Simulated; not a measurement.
# PtH2O (singlet): PBE, r2SCAN, PBE0, B3LYP, wB97M-V, B2PLYP, RKS PBE0, RPA-PBE over displaced geometries, def2-SVP

How well do these functionals follow the top wave-function level for PtH2O (singlet) over displaced geometries?

Computed with an electronic-structure code, Gaussian basis. Level: def2-SVP, all electrons in the functionals, frozen cores in the correlation of double hybrids and RPA.

Plan: PBE, r2SCAN, PBE0, B3LYP, wB97M-V, B2PLYP, RKS PBE0, RPA-PBE, at charge 0, singlet; displaced geometry v1; displaced geometry v2.

14 further runs of the same task are left out: 3 for a known fault of the program, 2 that didn't finish, 9 set aside as unsound or not needed. Runs told in other sessions of the task aren't counted.

### 1 The system

The geometry is a PBE0/def2-TZVP stationary point (not a proven minimum). No spin-orbit coupling is included. Elements past krypton take def2 core potentials.

4 atoms, charge 0, spin multiplicity 1.

Atoms are counted from 1 here; the program's logs count them from 0.

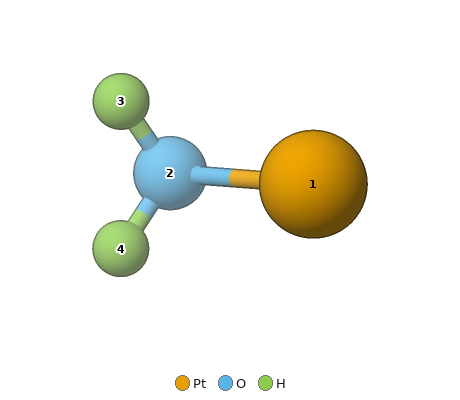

The geometry (platinum amber, oxygen blue, hydrogen green); atoms are numbered from 1 in the order of the file.

No dispersion term is added; wB97M-V holds VV10 nonlocal correlation. B3LYP takes the VWN-RPA correlation.

The geometry shown and the zero of energy belong to the point charge 0, singlet. The yardstick, UCCSD(T), and other wave-function levels (R restricted, U unrestricted, valence and pair active spaces) come from earlier runs.

### 2 PBE, charge 0, singlet

File in.yaml:

```yaml
crystal:
  periodic: [false, false, false]
  atoms:
    - {symbol: Pt, position_ang: [0.004818, 0.000000, 0.174084]}
    - {symbol: O, position_ang: [-0.110390, 0.000000, -1.857469]}
    - {symbol: H, position_ang: [0.409891, -0.777259, -2.104556]}
    - {symbol: H, position_ang: [0.409892, 0.777259, -2.104556]}
basis:
  gaussian: {orbitals: def2-SVP}
magnetization: {spin_polarized: true, initial_magnetization: 0}
hamiltonian: {xc: {name: PBE}}
output: {orbitals: {seedname: orbitals}}
```

On the command line:

```bash
$ dft run in.yaml --threads 1 --pin off --events-out ev --progress --plain --max-ram 2393MiB
```

What it wrote, cut to the lines that bear on the results:

```text
Functional definition: PBE
  name "PBE"
  cite "Perdew, Burke & Ernzerhof, Phys. Rev. Lett. 77, 3865 (1996) doi:10.1103/PhysRevLett.77.3865"
  parent pbe
[...]
592 factors; their error is unknown
[...]
mean field -5322.74711943 eV, -195.6073487516 hartree, gradient 5.2e-6 eV, S^2 0.000000; 9 other end points of the search recorded, 0 dependent functions left out
reference -5322.74715505 eV, -195.6073500607 hartree; 14, 14 occupied and 42, 42 virtual orbitals, 592 factors
Total energy: -5322.74715505 eV, -195.6073500607 hartree
```

Wall time 6.5 s (1 thread of INTEL XEON PLATINUM 8581C at 2.10GHz, shared host).

From the report: ⟨S²⟩ of the determinant 0.000 (pure singlet: 0.00).

### 3 PBE, displaced geometry v1

File in.yaml:

```yaml
crystal:
  periodic: [false, false, false]
  atoms:
    - {symbol: Pt, position_ang: [0.004921, 0.001101, 0.175289]}
    - {symbol: O, position_ang: [-0.111121, -0.015042, -1.867417]}
    - {symbol: H, position_ang: [0.457124, -0.732991, -2.157118]}
    - {symbol: H, position_ang: [0.354349, 0.758713, -2.127315]}
basis:
  gaussian: {orbitals: def2-SVP}
magnetization: {spin_polarized: true, initial_magnetization: 0}
hamiltonian: {xc: {name: PBE}}
output: {orbitals: {seedname: orbitals}}
```

The command is unchanged.

What it wrote, cut to the lines that bear on the results:

```text
Functional definition: PBE
  name "PBE"
  cite "Perdew, Burke & Ernzerhof, Phys. Rev. Lett. 77, 3865 (1996) doi:10.1103/PhysRevLett.77.3865"
  parent pbe
[...]
592 factors; their error is unknown
[...]
mean field -5322.69175010 eV, -195.6053139661 hartree, gradient 2.9e-6 eV, S^2 0.000000; 7 other end points of the search recorded, 0 dependent functions left out
reference -5322.69178577 eV, -195.6053152768 hartree; 14, 14 occupied and 42, 42 virtual orbitals, 592 factors
Total energy: -5322.69178577 eV, -195.6053152768 hartree
```

Run time: 4.4 s. Hardware: 1 thread of INTEL XEON PLATINUM 8581C at 2.10GHz, shared host.

From the report: ⟨S²⟩ of the determinant 0.000 (pure singlet: 0.00).

From charge 0, singlet: +1.3 kcal/mol.

### 4 PBE, displaced geometry v2

File in.yaml:

```yaml
crystal:
  periodic: [false, false, false]
  atoms:
    - {symbol: Pt, position_ang: [0.017638, -0.000140, 0.173095]}
    - {symbol: O, position_ang: [-0.262444, 0.008234, -1.846865]}
    - {symbol: H, position_ang: [0.334458, -0.801449, -2.102132]}
    - {symbol: H, position_ang: [0.417567, 0.697800, -2.083918]}
basis:
  gaussian: {orbitals: def2-SVP}
magnetization: {spin_polarized: true, initial_magnetization: 0}
hamiltonian: {xc: {name: PBE}}
output: {orbitals: {seedname: orbitals}}
```

Same command.

What it wrote, cut to the lines that bear on the results:

```text
Functional definition: PBE
  name "PBE"
  cite "Perdew, Burke & Ernzerhof, Phys. Rev. Lett. 77, 3865 (1996) doi:10.1103/PhysRevLett.77.3865"
  parent pbe
[...]
592 factors; their error is unknown
[...]
mean field -5322.66408668 eV, -195.6042973542 hartree, gradient 3.6e-6 eV, S^2 0.000000; 7 other end points of the search recorded, 0 dependent functions left out
reference -5322.66412237 eV, -195.6042986657 hartree; 14, 14 occupied and 42, 42 virtual orbitals, 592 factors
Total energy: -5322.66412237 eV, -195.6042986657 hartree
```

Wall time 3.5 s (1 thread of INTEL XEON PLATINUM 8581C at 2.10GHz, shared host).

From the report: ⟨S²⟩ of the determinant 0.000 (pure singlet: 0.00).

From charge 0, singlet: +1.9 kcal/mol.

### 5 r2SCAN, charge 0, singlet

File in.yaml:

```yaml
crystal:
  periodic: [false, false, false]
  atoms:
    - {symbol: Pt, position_ang: [0.004818, 0.000000, 0.174084]}
    - {symbol: O, position_ang: [-0.110390, 0.000000, -1.857469]}
    - {symbol: H, position_ang: [0.409891, -0.777259, -2.104556]}
    - {symbol: H, position_ang: [0.409892, 0.777259, -2.104556]}
basis:
  gaussian: {orbitals: def2-SVP}
magnetization: {spin_polarized: true, initial_magnetization: 0}
hamiltonian: {xc: {name: r2SCAN}}
output: {forces: true}
```

The command is unchanged.

What it wrote, cut to the lines that bear on the results:

```text
Functional definition: r2SCAN
  name "r2SCAN"
  cite "Furness, Kaplan, Ning, Perdew & Sun, J. Phys. Chem. Lett. 11, 8208 (2020) doi:10.1021/acs.jpclett.0c02405"
  cite "Furness, Kaplan, Ning, Perdew & Sun, J. Phys. Chem. Lett. 11, 9248 (2020) doi:10.1021/acs.jpclett.0c03077"
  parent r2scan
[...]
592 factors; their error is unknown
[...]
Total energy: -5323.93750745 eV, -195.6510947045 hartree
Atom 0 at     0.004818     0.000000     0.174084 Å, force    -0.007161    -0.000000     0.032779 eV/Å
Atom 1 at    -0.110390     0.000000    -1.857469 Å, force    -0.462077     0.000000     0.225285 eV/Å
Atom 2 at     0.409891    -0.777259    -2.104556 Å, force     0.234619    -0.230782    -0.129032 eV/Å
Atom 3 at     0.409892     0.777259    -2.104556 Å, force     0.234619     0.230782    -0.129032 eV/Å
Dipole moment:     0.279023    -0.000000    -0.615395 e Å
```

Wall time 24 s (1 thread of INTEL XEON PLATINUM 8581C at 2.10GHz, shared host).

From the report: ⟨S²⟩ of the determinant 0.084 (pure singlet: 0.00).

### 6 r2SCAN, displaced geometry v1

File in.yaml:

```yaml
crystal:
  periodic: [false, false, false]
  atoms:
    - {symbol: Pt, position_ang: [0.004921, 0.001101, 0.175289]}
    - {symbol: O, position_ang: [-0.111121, -0.015042, -1.867417]}
    - {symbol: H, position_ang: [0.457124, -0.732991, -2.157118]}
    - {symbol: H, position_ang: [0.354349, 0.758713, -2.127315]}
basis:
  gaussian: {orbitals: def2-SVP}
magnetization: {spin_polarized: true, initial_magnetization: 0}
hamiltonian: {xc: {name: r2SCAN}}
```

Launched as before.

What it wrote, cut to the lines that bear on the results:

```text
Functional definition: r2SCAN
  name "r2SCAN"
  cite "Furness, Kaplan, Ning, Perdew & Sun, J. Phys. Chem. Lett. 11, 8208 (2020) doi:10.1021/acs.jpclett.0c02405"
  cite "Furness, Kaplan, Ning, Perdew & Sun, J. Phys. Chem. Lett. 11, 9248 (2020) doi:10.1021/acs.jpclett.0c03077"
  parent r2scan
[...]
592 factors; their error is unknown
[...]
mean field -5323.89920336 eV, -195.6496870549 hartree, gradient 6.8e-6 eV, S^2 0.124549; 12 other end points of the search recorded, 0 dependent functions left out
reference -5323.89921982 eV, -195.6496876600 hartree; 14, 14 occupied and 42, 42 virtual orbitals, 592 factors
Total energy: -5323.89921982 eV, -195.6496876600 hartree
```

Run time: 12 s. Hardware: 1 thread of INTEL XEON PLATINUM 8581C at 2.10GHz, shared host.

From the report: ⟨S²⟩ of the determinant 0.125 (pure singlet: 0.00).

From charge 0, singlet: +0.9 kcal/mol.

### 7 r2SCAN, displaced geometry v2

File in.yaml:

```yaml
crystal:
  periodic: [false, false, false]
  atoms:
    - {symbol: Pt, position_ang: [0.017638, -0.000140, 0.173095]}
    - {symbol: O, position_ang: [-0.262444, 0.008234, -1.846865]}
    - {symbol: H, position_ang: [0.334458, -0.801449, -2.102132]}
    - {symbol: H, position_ang: [0.417567, 0.697800, -2.083918]}
basis:
  gaussian: {orbitals: def2-SVP}
magnetization: {spin_polarized: true, initial_magnetization: 0}
hamiltonian: {xc: {name: r2SCAN}}
```

Launched as before.

What it wrote, cut to the lines that bear on the results:

```text
Functional definition: r2SCAN
  name "r2SCAN"
  cite "Furness, Kaplan, Ning, Perdew & Sun, J. Phys. Chem. Lett. 11, 8208 (2020) doi:10.1021/acs.jpclett.0c02405"
  cite "Furness, Kaplan, Ning, Perdew & Sun, J. Phys. Chem. Lett. 11, 9248 (2020) doi:10.1021/acs.jpclett.0c03077"
  parent r2scan
[...]
592 factors; their error is unknown
[...]
mean field -5323.79929899 eV, -195.6460156369 hartree, gradient 1.0e-5 eV, S^2 0.035259; 11 other end points of the search recorded, 0 dependent functions left out
reference -5323.79931526 eV, -195.6460162352 hartree; 14, 14 occupied and 42, 42 virtual orbitals, 592 factors
Total energy: -5323.79931526 eV, -195.6460162352 hartree
```

It took 12 s on 1 thread of INTEL XEON PLATINUM 8581C at 2.10GHz, shared host.

From the report: ⟨S²⟩ of the determinant 0.035 (pure singlet: 0.00).

From charge 0, singlet: +3.2 kcal/mol.

### 8 PBE0, charge 0, singlet

File in.yaml:

```yaml
crystal:
  periodic: [false, false, false]
  atoms:
    - {symbol: Pt, position_ang: [0.004818, 0.000000, 0.174084]}
    - {symbol: O, position_ang: [-0.110390, 0.000000, -1.857469]}
    - {symbol: H, position_ang: [0.409891, -0.777259, -2.104556]}
    - {symbol: H, position_ang: [0.409892, 0.777259, -2.104556]}
basis:
  gaussian: {orbitals: def2-SVP}
magnetization: {spin_polarized: true, initial_magnetization: 0}
hamiltonian: {xc: {name: PBE0}}
output: {forces: true, orbitals: {seedname: orbitals}}
```

Same command.

What it wrote, cut to the lines that bear on the results:

```text
Functional definition: PBE0
  name "PBE0"
  cite "Adamo & Barone, J. Chem. Phys. 110, 6158 (1999) doi:10.1063/1.478522"
  cite "Perdew, Burke & Ernzerhof, Phys. Rev. Lett. 77, 3865 (1996) doi:10.1103/PhysRevLett.77.3865"
  parent pbe
[...]
558 factors; integrals over basis functions are off by at most 8.3e-4 eV
[...]
Total energy: -5321.25277718 eV, -195.5524326866 hartree
Atom 0 at     0.004818     0.000000     0.174084 Å, force    -0.021018    -0.000000     0.177546 eV/Å
Atom 1 at    -0.110390     0.000000    -1.857469 Å, force    -0.208748     0.000000     0.052959 eV/Å
Atom 2 at     0.409891    -0.777259    -2.104556 Å, force     0.114883    -0.067354    -0.115253 eV/Å
Atom 3 at     0.409892     0.777259    -2.104556 Å, force     0.114883     0.067354    -0.115253 eV/Å
Dipole moment:     0.289420    -0.000000    -0.559833 e Å
```

Run time: 3.2 s. Hardware: 1 thread of INTEL XEON PLATINUM 8581C at 2.10GHz, shared host.

From the report: ⟨S²⟩ of the determinant 0.000 (pure singlet: 0.00).

### 9 PBE0, displaced geometry v1

File in.yaml:

```yaml
crystal:
  periodic: [false, false, false]
  atoms:
    - {symbol: Pt, position_ang: [0.004921, 0.001101, 0.175289]}
    - {symbol: O, position_ang: [-0.111121, -0.015042, -1.867417]}
    - {symbol: H, position_ang: [0.457124, -0.732991, -2.157118]}
    - {symbol: H, position_ang: [0.354349, 0.758713, -2.127315]}
basis:
  gaussian: {orbitals: def2-SVP}
magnetization: {spin_polarized: true, initial_magnetization: 0}
hamiltonian: {xc: {name: PBE0}}
output: {orbitals: {seedname: orbitals}}
```

Launched as before.

What it wrote, cut to the lines that bear on the results:

```text
Functional definition: PBE0
  name "PBE0"
  cite "Adamo & Barone, J. Chem. Phys. 110, 6158 (1999) doi:10.1063/1.478522"
  cite "Perdew, Burke & Ernzerhof, Phys. Rev. Lett. 77, 3865 (1996) doi:10.1103/PhysRevLett.77.3865"
  parent pbe
[...]
558 factors; integrals over basis functions are off by at most 1.1e-3 eV
[...]
mean field -5321.22520252 eV, -195.5514193366 hartree, gradient 3.0e-6 eV, S^2 0.044154; 7 other end points of the search recorded, 0 dependent functions left out
reference -5321.22523015 eV, -195.5514203518 hartree; 14, 14 occupied and 42, 42 virtual orbitals, 558 factors
Total energy: -5321.22523015 eV, -195.5514203518 hartree
```

It took 6.5 s on 1 thread of INTEL XEON PLATINUM 8581C at 2.10GHz, shared host.

From the report: ⟨S²⟩ of the determinant 0.044 (pure singlet: 0.00).

From charge 0, singlet: +0.6 kcal/mol.

### 10 PBE0, displaced geometry v2

File in.yaml:

```yaml
crystal:
  periodic: [false, false, false]
  atoms:
    - {symbol: Pt, position_ang: [0.017638, -0.000140, 0.173095]}
    - {symbol: O, position_ang: [-0.262444, 0.008234, -1.846865]}
    - {symbol: H, position_ang: [0.334458, -0.801449, -2.102132]}
    - {symbol: H, position_ang: [0.417567, 0.697800, -2.083918]}
basis:
  gaussian: {orbitals: def2-SVP}
magnetization: {spin_polarized: true, initial_magnetization: 0}
hamiltonian: {xc: {name: PBE0}}
output: {orbitals: {seedname: orbitals}}
```

Launched as before.

What it wrote, cut to the lines that bear on the results:

```text
Functional definition: PBE0
  name "PBE0"
  cite "Adamo & Barone, J. Chem. Phys. 110, 6158 (1999) doi:10.1063/1.478522"
  cite "Perdew, Burke & Ernzerhof, Phys. Rev. Lett. 77, 3865 (1996) doi:10.1103/PhysRevLett.77.3865"
  parent pbe
[...]
558 factors; integrals over basis functions are off by at most 1.3e-3 eV
[...]
mean field -5321.08511600 eV, -195.5462712520 hartree, gradient 9.2e-6 eV, S^2 0.000000; 3 other end points of the search recorded, 0 dependent functions left out
reference -5321.08514334 eV, -195.5462722567 hartree; 14, 14 occupied and 42, 42 virtual orbitals, 558 factors
Total energy: -5321.08514334 eV, -195.5462722567 hartree
```

Wall time 3.5 s (1 thread of INTEL XEON PLATINUM 8581C at 2.10GHz, shared host).

From the report: ⟨S²⟩ of the determinant 0.000 (pure singlet: 0.00).

From charge 0, singlet: +3.9 kcal/mol.

### 11 B3LYP, charge 0, singlet

File in.yaml:

```yaml
crystal:
  periodic: [false, false, false]
  atoms:
    - {symbol: Pt, position_ang: [0.004818, 0.000000, 0.174084]}
    - {symbol: O, position_ang: [-0.110390, 0.000000, -1.857469]}
    - {symbol: H, position_ang: [0.409891, -0.777259, -2.104556]}
    - {symbol: H, position_ang: [0.409892, 0.777259, -2.104556]}
basis:
  gaussian: {orbitals: def2-SVP}
magnetization: {spin_polarized: true, initial_magnetization: 0}
hamiltonian: {xc: {name: B3LYP}}
```

Launched as before.

What it wrote, cut to the lines that bear on the results:

```text
Functional definition: B3LYP
  name "B3LYP"
  cite "Stephens, Devlin, Chabalowski & Frisch, J. Phys. Chem. 98, 11623 (1994) doi:10.1021/j100096a001"
  cite "Becke, Phys. Rev. A 38, 3098 (1988) doi:10.1103/PhysRevA.38.3098"
  cite "Lee, Yang & Parr, Phys. Rev. B 37, 785 (1988) doi:10.1103/PhysRevB.37.785"
  cite "Vosko, Wilk & Nusair, Can. J. Phys. 58, 1200 (1980) doi:10.1139/p80-159"
[...]
558 factors; integrals over basis functions are off by at most 8.3e-4 eV
[...]
mean field -5324.99887267 eV, -195.6900991567 hartree, gradient 1.0e-5 eV, S^2 0.000000; 3 other end points of the search recorded, 0 dependent functions left out
reference -5324.99906979 eV, -195.6901064007 hartree; 14, 14 occupied and 42, 42 virtual orbitals, 558 factors
Total energy: -5324.99906979 eV, -195.6901064007 hartree
```

Run time: 3 s. Hardware: 1 thread of INTEL XEON PLATINUM 8581C at 2.10GHz, shared host.

From the report: ⟨S²⟩ of the determinant 0.000 (pure singlet: 0.00).

### 12 B3LYP, displaced geometry v1

File in.yaml:

```yaml
crystal:
  periodic: [false, false, false]
  atoms:
    - {symbol: Pt, position_ang: [0.004921, 0.001101, 0.175289]}
    - {symbol: O, position_ang: [-0.111121, -0.015042, -1.867417]}
    - {symbol: H, position_ang: [0.457124, -0.732991, -2.157118]}
    - {symbol: H, position_ang: [0.354349, 0.758713, -2.127315]}
basis:
  gaussian: {orbitals: def2-SVP}
magnetization: {spin_polarized: true, initial_magnetization: 0}
hamiltonian: {xc: {name: B3LYP}}
```

The command is unchanged.

What it wrote, cut to the lines that bear on the results:

```text
Functional definition: B3LYP
  name "B3LYP"
  cite "Stephens, Devlin, Chabalowski & Frisch, J. Phys. Chem. 98, 11623 (1994) doi:10.1021/j100096a001"
  cite "Becke, Phys. Rev. A 38, 3098 (1988) doi:10.1103/PhysRevA.38.3098"
  cite "Lee, Yang & Parr, Phys. Rev. B 37, 785 (1988) doi:10.1103/PhysRevB.37.785"
  cite "Vosko, Wilk & Nusair, Can. J. Phys. 58, 1200 (1980) doi:10.1139/p80-159"
[...]
558 factors; integrals over basis functions are off by at most 1.1e-3 eV
[...]
mean field -5324.96670595 eV, -195.6889170514 hartree, gradient 9.0e-6 eV, S^2 0.000000; 3 other end points of the search recorded, 0 dependent functions left out
reference -5324.96690285 eV, -195.6889242877 hartree; 14, 14 occupied and 42, 42 virtual orbitals, 558 factors
Total energy: -5324.96690285 eV, -195.6889242877 hartree
```

Run time: 3.1 s. Hardware: 1 thread of INTEL XEON PLATINUM 8581C at 2.10GHz, shared host.

From the report: ⟨S²⟩ of the determinant 0.000 (pure singlet: 0.00).

From charge 0, singlet: +0.7 kcal/mol.

### 13 B3LYP, displaced geometry v2

File in.yaml:

```yaml
crystal:
  periodic: [false, false, false]
  atoms:
    - {symbol: Pt, position_ang: [0.017638, -0.000140, 0.173095]}
    - {symbol: O, position_ang: [-0.262444, 0.008234, -1.846865]}
    - {symbol: H, position_ang: [0.334458, -0.801449, -2.102132]}
    - {symbol: H, position_ang: [0.417567, 0.697800, -2.083918]}
basis:
  gaussian: {orbitals: def2-SVP}
magnetization: {spin_polarized: true, initial_magnetization: 0}
hamiltonian: {xc: {name: B3LYP}}
```

Same command.

What it wrote, cut to the lines that bear on the results:

```text
Functional definition: B3LYP
  name "B3LYP"
  cite "Stephens, Devlin, Chabalowski & Frisch, J. Phys. Chem. 98, 11623 (1994) doi:10.1021/j100096a001"
  cite "Becke, Phys. Rev. A 38, 3098 (1988) doi:10.1103/PhysRevA.38.3098"
  cite "Lee, Yang & Parr, Phys. Rev. B 37, 785 (1988) doi:10.1103/PhysRevB.37.785"
  cite "Vosko, Wilk & Nusair, Can. J. Phys. 58, 1200 (1980) doi:10.1139/p80-159"
[...]
558 factors; integrals over basis functions are off by at most 1.3e-3 eV
[...]
mean field -5324.84700248 eV, -195.6845180303 hartree, gradient 8.9e-6 eV, S^2 0.000000; 3 other end points of the search recorded, 0 dependent functions left out
reference -5324.84720068 eV, -195.6845253138 hartree; 14, 14 occupied and 42, 42 virtual orbitals, 558 factors
Total energy: -5324.84720068 eV, -195.6845253138 hartree
```

Run time: 3.1 s. Hardware: 1 thread of INTEL XEON PLATINUM 8581C at 2.10GHz, shared host.

From the report: ⟨S²⟩ of the determinant 0.000 (pure singlet: 0.00).

From charge 0, singlet: +3.5 kcal/mol.

### 14 wB97M-V, charge 0, singlet

File in.yaml:

```yaml
crystal:
  periodic: [false, false, false]
  atoms:
    - {symbol: Pt, position_ang: [0.004818, 0.000000, 0.174084]}
    - {symbol: O, position_ang: [-0.110390, 0.000000, -1.857469]}
    - {symbol: H, position_ang: [0.409891, -0.777259, -2.104556]}
    - {symbol: H, position_ang: [0.409892, 0.777259, -2.104556]}
basis:
  gaussian: {orbitals: def2-SVP}
magnetization: {spin_polarized: true, initial_magnetization: 0}
hamiltonian: {xc: {name: wB97M-V}}
output: {forces: true, orbitals: {seedname: orbitals}}
```

The command is unchanged.

What it wrote, cut to the lines that bear on the results:

```text
Functional definition: wB97M-V
  name "wB97M-V"
  cite "Mardirossian & Head-Gordon, J. Chem. Phys. 144, 214110 (2016) doi:10.1063/1.4952647"
  cite "Becke, J. Chem. Phys. 107, 8554 (1997) doi:10.1063/1.475007"
  cite "Vydrov & Van Voorhis, J. Chem. Phys. 133, 244103 (2010) doi:10.1063/1.3521275"
  # Of w^i u^j: cxij and so on, Table III.
[...]
  gx(w, u) = 1 - cx + cx01*u + cx10*w
[...]
Total energy: -5320.41259305 eV, -195.5215564895 hartree
Atom 0 at     0.004818     0.000000     0.174084 Å, force    -0.019243    -0.000000     0.664841 eV/Å
Atom 1 at    -0.110390     0.000000    -1.857469 Å, force    -0.232454     0.000000    -0.322936 eV/Å
Atom 2 at     0.409891    -0.777259    -2.104556 Å, force     0.125849    -0.064792    -0.170952 eV/Å
Atom 3 at     0.409892     0.777259    -2.104556 Å, force     0.125849     0.064792    -0.170952 eV/Å
Dipole moment:     0.290252    -0.000000    -0.525617 e Å
```

It took 13 s on 1 thread of INTEL XEON PLATINUM 8581C at 2.10GHz, shared host; peak memory 0.27 GiB.

From the report: ⟨S²⟩ of the determinant 0.000 (pure singlet: 0.00).

### 15 wB97M-V, displaced geometry v1

File in.yaml:

```yaml
crystal:
  periodic: [false, false, false]
  atoms:
    - {symbol: Pt, position_ang: [0.004921, 0.001101, 0.175289]}
    - {symbol: O, position_ang: [-0.111121, -0.015042, -1.867417]}
    - {symbol: H, position_ang: [0.457124, -0.732991, -2.157118]}
    - {symbol: H, position_ang: [0.354349, 0.758713, -2.127315]}
basis:
  gaussian: {orbitals: def2-SVP}
magnetization: {spin_polarized: true, initial_magnetization: 0}
hamiltonian: {xc: {name: wB97M-V}}
output: {orbitals: {seedname: orbitals}}
```

Launched as before.

What it wrote, cut to the lines that bear on the results:

```text
Functional definition: wB97M-V
  name "wB97M-V"
  cite "Mardirossian & Head-Gordon, J. Chem. Phys. 144, 214110 (2016) doi:10.1063/1.4952647"
  cite "Becke, J. Chem. Phys. 107, 8554 (1997) doi:10.1063/1.475007"
  cite "Vydrov & Van Voorhis, J. Chem. Phys. 133, 244103 (2010) doi:10.1063/1.3521275"
  # Of w^i u^j: cxij and so on, Table III.
[...]
  gx(w, u) = 1 - cx + cx01*u + cx10*w
[...]
558 factors; integrals over basis functions are off by at most 1.1e-3 eV
142 factors; integrals over basis functions are off by at most 2.5e-5 eV
[...]
mean field -5320.39300651 eV, -195.5208366975 hartree, gradient 1.0e-5 eV, S^2 0.000000; 3 other end points of the search recorded, 0 dependent functions left out
reference -5320.39304980 eV, -195.5208382881 hartree; 14, 14 occupied and 42, 42 virtual orbitals, 558 factors
Total energy: -5320.39304980 eV, -195.5208382881 hartree
```

Wall time 12 s (1 thread of INTEL XEON PLATINUM 8581C at 2.10GHz, shared host); peak memory 0.27 GiB.

From the report: ⟨S²⟩ of the determinant 0.000 (pure singlet: 0.00).

From charge 0, singlet: +0.5 kcal/mol.

[end of part 1 of 2]

Hardware used for the timed runs behind this: one thread of Intel Xeon Platinum 8581C. The machines were shared, and the program was a development build.
